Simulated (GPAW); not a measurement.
# CsBr: electron bands

CsBr, cubic, space group Fm3̄m (No. 225), with a = 7.322 Å. These bands were computed with LDA in GPAW (a plane-wave cutoff of 450 eV). Dots are the computed points. Zero is the top of the valence band.

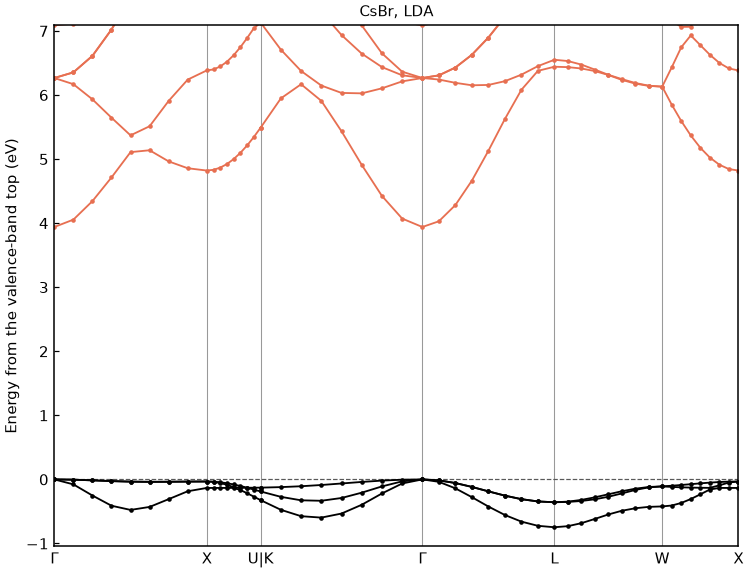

Both band edges lie at Γ on this path. The gap is 3.94 eV and direct on this path, to within 0.01 eV. The uppermost set of filled bands, three in number, spans 0.7 eV on these lines. Gaps from LDA tend to fall short of measured ones, often by a third or more. Spin–orbit coupling isn't included. This is not the usual form of CsBr, which has the space group Pm3̄m.

Measured cost of this study's runs, whether or not they are used above (GPAW, LDA, CsBr, 2 atoms, cutoff 450 eV), all on 4 MPI ranks of Arm Neoverse V2, shared host:

| run | k-mesh | wall time |
| --- | --- | --- |
| SCF | 6×6×6 | 5 s |
| bands | – | 9.9 s |

Each time is that of one step. Some steps read the files of earlier runs, which need not all be listed here.
